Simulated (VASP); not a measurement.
# Dynamics of Cs2PdCl4 at finite temperature

Wanted: temperature, pressure and structure of Cs2PdCl4 along a short trajectory. The start is a cell from a database of measured crystal structures.

Main program and level: VASP 6.6.1; PBEsol; plane waves and PAW (Cs_sv, Pd, Cl).

## (1) The structure

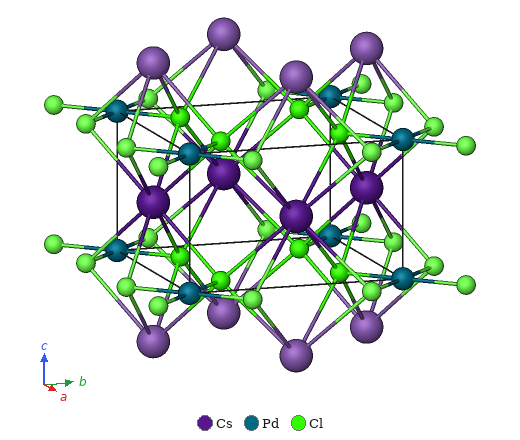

The cell as given, slightly off an axis (caesium purple, palladium blue, chlorine green). Some periodic images of atoms are drawn too.

Coordinates:

```
Cs Pd Cl
1.0
     7.41580    0.00000    0.00000
     0.00000    7.41580    0.00000
     0.00000    0.00000    4.67920
Cs Pd Cl
2 1 4
Direct
  0.50000 0.00000 0.50000
  0.00000 0.50000 0.50000
  0.00000 0.00000 0.00000
  0.22100 0.77900 0.00000
  0.77900 0.77900 0.00000
  0.77900 0.22100 0.00000
  0.22100 0.22100 0.00000
```

## (2) Relax the host

First cell and atoms are relaxed at a raised cutoff, so that later runs start from this functional's own cell.

INCAR reads:

```
SYSTEM = Cs2PdCl4
PREC = Accurate
ENCUT = 350
EDIFF = 1E-06
NELM = 120
ISMEAR = 0
SIGMA = 0.1
LREAL = .FALSE.
ALGO = Normal
GGA = PS
NBANDS = 35
LORBIT = 11
LWAVE = .FALSE.
LCHARG = .FALSE.
KPAR = 4
IBRION = 2
NSW = 40
ISIF = 3
EDIFFG = -0.02
POTIM = 0.4
```

POSCAR reads:

```
Cs2PdCl4
1.0
    7.4158000000      0.0000000000      0.0000000000
    0.0000000000      7.4158000000      0.0000000000
    0.0000000000      0.0000000000      4.6792000000
Cs Pd Cl
2 1 4
Direct
    0.5000000000      0.0000000000      0.5000000000
    0.0000000000      0.5000000000      0.5000000000
    0.0000000000      0.0000000000      0.0000000000
    0.2210000000      0.7790000000      0.0000000000
    0.7790000000      0.7790000000      0.0000000000
    0.7790000000      0.2210000000      0.0000000000
    0.2210000000      0.2210000000      0.0000000000
```

KPOINTS reads:

```
Automatic mesh
0
Gamma
3 3 4
0 0 0
```

PAW data sets: Cs_sv, Pd and Cl (PBE family, release 64).

Launch:

```bash
$ mpirun -np 4 vasp_std
```

The log of the run:

```text
[banner, memory and clock lines left out]
running    4 mpi-ranks, on    1 nodes
 distrk:  each k-point on    1 cores,    4 groups
 distr:  one band on    1 cores,    1 groups

 POSCAR found type information on POSCAR CsPdCl
 POSCAR found :  3 types and       7 ions
|                                                                             |
|               ----> ADVICE to this user running VASP <----                  |
|                                                                             |
|     You enforced a specific xc type in the INCAR file but a different       |
|     [... a line on the potential file left out ...]
|     I HOPE YOU KNOW WHAT YOU ARE DOING!                                     |
|                                                                             |

 LDA part: xc-table for (Slater+PW92), standard interpolation
 POSCAR, INCAR and KPOINTS ok, starting setup
 FFT: planning ... GRIDC
 FFT: planning ... GRID_SOFT
 FFT: planning ... GRID
 WAVECAR not read
 entering main loop
       N       E                     dE             d eps       ncg     rms          rms(c)
DAV:   1     0.357036881472E+03    0.35704E+03   -0.19119E+04   630   0.975E+02
DAV:   2     0.632446416384E+01   -0.35071E+03   -0.34108E+03   840   0.227E+02
DAV:   3    -0.264561802639E+02   -0.32781E+02   -0.32660E+02   737   0.792E+01
DAV:   4    -0.270126304981E+02   -0.55645E+00   -0.55591E+00   796   0.118E+01
DAV:   5    -0.270253293813E+02   -0.12699E-01   -0.12695E-01   769   0.170E+00    0.122E+01
DAV:   6    -0.259051756791E+02    0.11202E+01   -0.52839E+00   678   0.135E+01    0.760E+00
DAV:   7    -0.257139559406E+02    0.19122E+00   -0.12820E+00   702   0.780E+00    0.435E+00
DAV:   8    -0.256891458073E+02    0.24810E-01   -0.17613E-01   772   0.189E+00    0.904E-01
DAV:   9    -0.256954787154E+02   -0.63329E-02   -0.24991E-02   732   0.998E-01    0.320E-01
DAV:  10    -0.257054467805E+02   -0.99681E-02   -0.75264E-03   683   0.456E-01    0.142E-01
DAV:  11    -0.257079487510E+02   -0.25020E-02   -0.85926E-04   713   0.133E-01    0.648E-02
DAV:  12    -0.257092102177E+02   -0.12615E-02   -0.97066E-04   672   0.126E-01    0.462E-02
DAV:  13    -0.257092153441E+02   -0.51264E-05   -0.36607E-05   780   0.283E-02    0.168E-02
DAV:  14    -0.257092260601E+02   -0.10716E-04   -0.22283E-05   675   0.273E-02    0.451E-03
DAV:  15    -0.257092266900E+02   -0.62989E-06   -0.23587E-06   540   0.976E-03
   1 F= -.25709227E+02 E0= -.25709227E+02  d E =-.257092E+02
 curvature:   0.00 expect dE= 0.000E+00 dE for cont linesearch  0.000E+00
 trial: gam= 0.00000 g(F)=  0.954E-02 g(S)=  0.267E-01 ort = 0.000E+00 (trialstep = 0.100E+01)
 search vector abs. value=  0.362E-01
 bond charge predicted
       N       E                     dE             d eps       ncg     rms          rms(c)
DAV:   1    -0.258758790090E+02   -0.16665E+00   -0.42001E+00   656   0.103E+01    0.271E+00
DAV:   2    -0.257499841096E+02    0.12589E+00   -0.46284E-01   668   0.390E+00    0.988E-01
DAV:   3    -0.257293352759E+02    0.20649E-01   -0.42969E-02   683   0.139E+00    0.603E-01
DAV:   4    -0.257256491485E+02    0.36861E-02   -0.17182E-02   711   0.651E-01    0.340E-01
DAV:   5    -0.257252607523E+02    0.38840E-03   -0.10628E-03   772   0.154E-01    0.145E-01
DAV:   6    -0.257251855663E+02    0.75186E-04   -0.45680E-04   677   0.106E-01    0.419E-02
DAV:   7    -0.257251719546E+02    0.13612E-04   -0.52642E-05   702   0.436E-02    0.182E-02
DAV:   8    -0.257251699295E+02    0.20251E-05   -0.70203E-06   680   0.149E-02    0.474E-03
DAV:   9    -0.257251683895E+02    0.15401E-05   -0.12111E-06   492   0.646E-03    0.266E-03
DAV:  10    -0.257251681483E+02    0.24113E-06   -0.44541E-07   512   0.316E-03
   2 F= -.25725168E+02 E0= -.25725168E+02  d E =-.159415E-01
 trial-energy change:   -0.015941  1 .order   -0.015515   -0.036222    0.005193
 step:   0.8811(harm=  0.8746)  dis= 0.00598  next Energy=   -25.725476 (dE=-0.162E-01)
 bond charge predicted
       N       E                     dE             d eps       ncg     rms          rms(c)
DAV:   1    -0.257276153230E+02   -0.24469E-02   -0.59285E-02   659   0.123E+00    0.314E-01
DAV:   2    -0.257258530535E+02    0.17623E-02   -0.63606E-03   674   0.473E-01    0.123E-01
DAV:   3    -0.257255577972E+02    0.29526E-03   -0.57873E-04   677   0.158E-01    0.735E-02
DAV:   4    -0.257254997258E+02    0.58071E-04   -0.25038E-04   706   0.776E-02    0.401E-02
DAV:   5    -0.257254896396E+02    0.10086E-04   -0.14851E-05   796   0.185E-02    0.172E-02
DAV:   6    -0.257254855131E+02    0.41265E-05   -0.60534E-06   692   0.118E-02    0.510E-03
DAV:   7    -0.257254849112E+02    0.60193E-06   -0.66546E-07   484   0.488E-03
   3 F= -.25725485E+02 E0= -.25725485E+02  d E =-.162582E-01
 curvature:  -0.44 expect dE=-0.290E-03 dE for cont linesearch -0.384E-08
 trial: gam= 0.01882 g(F)=  0.107E-03 g(S)=  0.558E-03 ort =-0.179E-04 (trialstep = 0.976E+00)
 search vector abs. value=  0.676E-03
 bond charge predicted
       N       E                     dE             d eps       ncg     rms          rms(c)
DAV:   1    -0.257285787443E+02   -0.30932E-02   -0.75843E-02   636   0.137E+00    0.303E-01
DAV:   2    -0.257264380004E+02    0.21407E-02   -0.78073E-03   674   0.577E-01    0.113E-01
DAV:   3    -0.257261017768E+02    0.33622E-03   -0.72073E-04   717   0.175E-01    0.529E-02
DAV:   4    -0.257260305179E+02    0.71259E-04   -0.29084E-04   682   0.718E-02    0.390E-02
DAV:   5    -0.257260333238E+02   -0.28060E-05   -0.28267E-05   742   0.248E-02    0.925E-03
DAV:   6    -0.257260338109E+02   -0.48708E-06   -0.46775E-06   736   0.109E-02
   4 F= -.25726034E+02 E0= -.25726034E+02  d E =-.548900E-03
 ZBRENT: can't locate minimum, use default step
 trial-energy change:   -0.000549  1 .order   -0.000585   -0.000648   -0.000522
 step:   3.9049(harm=  5.0139)  dis= 0.00230  next Energy=   -25.727149 (dE=-0.166E-02)
 bond charge predicted
       N       E                     dE             d eps       ncg     rms          rms(c)
DAV:   1    -0.257499475165E+02   -0.23914E-01   -0.68704E-01   636   0.413E+00    0.909E-01
DAV:   2    -0.257306733074E+02    0.19274E-01   -0.70919E-02   674   0.173E+00    0.340E-01
DAV:   3    -0.257276140603E+02    0.30592E-02   -0.65915E-03   700   0.536E-01    0.159E-01
DAV:   4    -0.257269433801E+02    0.67068E-03   -0.26462E-03   676   0.218E-01    0.118E-01
DAV:   5    -0.257269305152E+02    0.12865E-04   -0.26254E-04   726   0.755E-02    0.275E-02
DAV:   6    -0.257269281011E+02    0.24141E-05   -0.44743E-05   766   0.342E-02    0.151E-02
DAV:   7    -0.257269317690E+02   -0.36679E-05   -0.87070E-06   645   0.170E-02    0.479E-03
DAV:   8    -0.257269324093E+02   -0.64032E-06   -0.13768E-06   483   0.779E-03
   5 F= -.25726932E+02 E0= -.25726932E+02  d E =-.144750E-02
 curvature:  -2.36 expect dE=-0.472E-04 dE for cont linesearch -0.371E-04
 trial: gam=-0.12659 g(F)=  0.948E-07 g(S)=  0.199E-04 ort = 0.103E-03 (trialstep = 0.156E+01)
 search vector abs. value=  0.473E-05
 reached required accuracy - stopping structural energy minimisation
```

Elapsed: 69 s, on 4 MPI ranks of AMD EPYC 7R43, shared host; peak memory 0.96 GiB.

Lines that name or quote the potential files are left out of all logs, and their timing lines are given in words.

Parts of OUTCAR (step 2):

```text
ion  position               nearest neighbor table
   1  0.500  0.000  0.500-
   2  0.000  0.500  0.500-
   3  0.000  0.000  0.000-   4 2.32   5 2.32   6 2.32   7 2.32
   4  0.221  0.779  0.000-   3 2.32
   5  0.779  0.779  0.000-   3 2.32
   6  0.779  0.221  0.000-   3 2.32
   7  0.221  0.221  0.000-   3 2.32

  LATTYP: Found a simple tetragonal cell.
 ALAT       =     7.4158000000
 C/A-ratio  =     0.6309771029

 Subroutine GETGRP returns: Found 16 space group operations
 (whereof 16 operations were pure point group operations)

The static configuration has the point symmetry D_4h.

 Found      9 irreducible k-points:

   k-points           NKPTS =      9   k-points in BZ     NKDIM =      9   number of bands    NBANDS=     35

   dimension x,y,z NGX =    48 NGY =   48 NGZ =   30
   dimension x,y,z NGXF=    96 NGYF=   96 NGZF=   60

   ENCUT  =  350.0 eV  25.72 Ry    5.07 a.u.  11.31 11.31  7.14*2*pi/ulx,y,z

   NELECT =      56.0000    total number of electrons

 k-points in reciprocal lattice and weights: Automatic mesh
   0.00000000  0.00000000  0.00000000       0.028
   0.33333333  0.00000000  0.00000000       0.111
   0.33333333  0.33333333  0.00000000       0.111
   0.00000000  0.00000000  0.25000000       0.056
   0.33333333  0.00000000  0.25000000       0.222
   0.33333333  0.33333333  0.25000000       0.222
   0.00000000  0.00000000  0.50000000       0.028
   0.33333333  0.00000000  0.50000000       0.111
   0.33333333  0.33333333  0.50000000       0.111

 average (electrostatic) potential at core
       1 -49.2428       2 -49.2428       3 -79.4508       4 -94.5785       5 -94.5785
       6 -94.5785       7 -94.5785

 E-fermi :   0.2825

 k-point     1 :       0.0000    0.0000    0.0000
  band No.  band energies     occupation
    ...
     24      -0.9937      2.00000
     25      -0.7844      2.00000
     26      -0.7161      2.00000
     27      -0.2463      2.00000
     28      -0.2463      2.00000
     29       2.1086      0.00000
     30       3.8558      0.00000
     31       5.0359      0.00000
     32       5.9922      0.00000
     33       6.0079      0.00000
    ...

 k-point     2 :       0.3333    0.0000    0.0000
  band No.  band energies     occupation
    ...
     24      -1.0485      2.00000
     25      -0.7436      2.00000
     26      -0.5506      2.00000
     27      -0.2222      2.00000
     28      -0.2098      2.00000
     29       1.9554      0.00000
     30       4.4134      0.00000
     31       5.5169      0.00000
     32       5.7047      0.00000
     33       6.2401      0.00000
    ...

 k-point     3 :       0.3333    0.3333    0.0000
  band No.  band energies     occupation
    ...
     24      -1.0942      2.00000
     25      -0.7051      2.00000
     26      -0.3546      2.00000
     27      -0.1823      2.00000
     28      -0.1802      2.00000
     29       1.7296      0.00000
     30       4.8314      0.00000
     31       5.6086      0.00000
     32       5.8796      0.00000
     33       6.0623      0.00000
    ...

  Total        0.0124801      0.0124801     -0.0574016      0.0000000     -0.0000000      0.0000000
  in kB        0.0797269      0.0797269     -0.3666998      0.0000000     -0.0000000      0.0000000
  external PRESSURE =      -0.0690820 kB  Pullay stress =       0.0000000 kB

  energy-cutoff  :      350.00
  volume of cell :      250.80
      direct lattice vectors                 reciprocal lattice vectors
     7.357536869 -0.000000000 -0.000000000     0.135915051  0.000000000  0.000000000
     0.000000000  7.357536869 -0.000000000     0.000000000  0.135915051  0.000000000
    -0.000000000 -0.000000000  4.632964940     0.000000000  0.000000000  0.215844500

 POSITION                                       TOTAL-FORCE (eV/Angst)
 -----------------------------------------------------------------------------------
      3.67877     -0.00000      2.31648        -0.000000     -0.000000      0.000000
      0.00000      3.67877      2.31648         0.000000      0.000000      0.000000
      0.00000     -0.00000     -0.00000         0.000000      0.000000      0.000000
      1.62239      5.73515      4.63296         0.000554     -0.000554     -0.000000
      5.73515      5.73515      4.63296        -0.000554     -0.000554      0.000000
      5.73515      1.62239     -0.00000        -0.000554      0.000554      0.000000
      1.62239      1.62239     -0.00000         0.000554      0.000554      0.000000
 -----------------------------------------------------------------------------------
    total drift:                                0.000000     -0.000000      0.000000

  FREE ENERGIE OF THE ION-ELECTRON SYSTEM (eV)
  ---------------------------------------------------
  free  energy   TOTEN  =       -25.7269324093 eV

  energy  without entropy=      -25.7269324093  energy(sigma->0) =      -25.72693241

 reached required accuracy - stopping structural energy minimisation

 total charge
# of ion       s       p       d       tot
------------------------------------------
    1        1.853   4.702   0.030   6.585
    2        1.853   4.702   0.030   6.585
    3        0.468   0.516   8.513   9.497
    4        1.586   3.491   0.000   5.076
    5        1.586   3.491   0.000   5.076
    6        1.586   3.491   0.000   5.076
    7        1.586   3.491   0.000   5.076
--------------------------------------------------
tot         10.516  23.884   8.573  42.972

[... 3 further parts left out ...]
```

CONTCAR:

```
Cs2PdCl4
   1.00000000000000
     7.3575368686502118   -0.0000000000000000   -0.0000000000000000
     0.0000000000000000    7.3575368686502118   -0.0000000000000000
    -0.0000000000000000   -0.0000000000000000    4.6329649402537152
  Cs              Pd              Cl
     2     1     4
Direct
     0.5000000000000000    0.0000000000000000    0.5000000000000000
     0.0000000000000000    0.5000000000000000    0.5000000000000000
     0.0000000000000000    0.0000000000000000    0.0000000000000000
     0.2205071659489096    0.7794928340510904    1.0000000000000000
     0.7794928340510904    0.7794928340510904    1.0000000000000000
     0.7794928340510904    0.2205071659489096    0.0000000000000000
     0.2205071659489096    0.2205071659489096    0.0000000000000000
```

The gap is read on the k-mesh alone, so it is an upper bound where the band edges lie off the mesh. The PAW data sets were made with PBE, which is usual practice but a small mismatch for other functionals. The run keeps the 16 symmetry operations of its start, so it cannot find a distortion of lower symmetry.

Relaxation path:

```csv
step,energy less that of the first step (eV),largest force (eV/Å),pressure (GPa),volume (Å³)
1,0.0000,0.2487,-0.74,257.33
2,-0.0159,0.0666,0.03,252.28
3,-0.0163,0.0263,-0.07,252.88
4,-0.0168,0.0201,-0.05,252.36
5,-0.0177,0.0008,-0.01,250.80
```

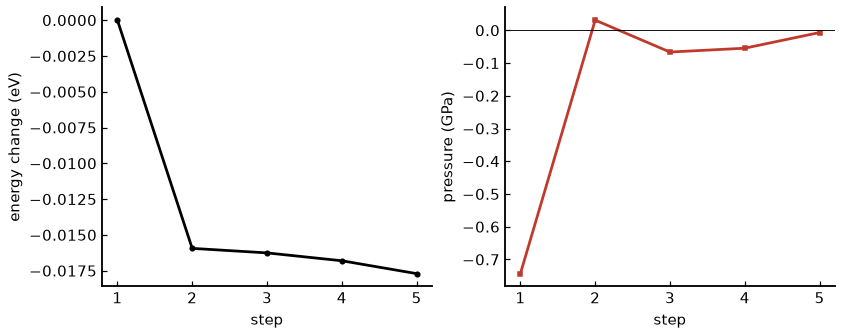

Energy and pressure along the relaxation.

```csv
"conventional cell, symmetrised",before,after,change
a (Å),7.416,7.358,-0.8 %
b (Å),7.416,7.358,-0.8 %
c (Å),4.679,4.633,-1.0 %
volume (Å³/atom),36.76,35.83,-2.5 %
```

The relaxed structure:

```cif
data_structure
_symmetry_space_group_name_H-M 'P 1'
_symmetry_Int_Tables_number 1
_cell_length_a 7.3575
_cell_length_b 7.3575
_cell_length_c 4.6330
_cell_angle_alpha 90.000
_cell_angle_beta 90.000
_cell_angle_gamma 90.000
_cell_volume 250.80
loop_
_atom_site_label
_atom_site_type_symbol
_atom_site_fract_x
_atom_site_fract_y
_atom_site_fract_z
_atom_site_occupancy
Cs1 Cs 0.50000 0.00000 0.50000 1
Cs2 Cs 0.00000 0.50000 0.50000 1
Pd3 Pd 0.00000 0.00000 0.00000 1
Cl4 Cl 0.22051 0.77949 0.00000 1
Cl5 Cl 0.77949 0.77949 0.00000 1
Cl6 Cl 0.77949 0.22051 0.00000 1
Cl7 Cl 0.22051 0.22051 0.00000 1
```

A gap read on the k-mesh alone can miss the band edges.

This step gave:

```
electronic cycles              : 46
electrons                      : 56
free energy (TOTEN)            : -25.73 eV
Fermi energy                   : 0.2825 eV
metallic                       : no
gap on the k-mesh              : 1.910 eV
least direct gap on the k-mesh : 1.910 eV
```

The run ended after 5 ionic steps, 0.018 eV below its first step, once forces and stress met EDIFFG = -0.02.

(Continued in part 2 of 3.)

[Lines on the potential files, build, host, timing and source positions are cut from VASP's logs without a mark.]

[Logs are printed without paths, hosts, clocks, repeated set-up lines and the standing remarks that a program may print on its own settings, such as how far it seeks lower states.]

[Hosts, paths, dates, database ids (printed as entryN), source tags and the programs' standing remarks are cut or masked in the printed files.]

[Runs that stopped without an error message from VASP are left out.]
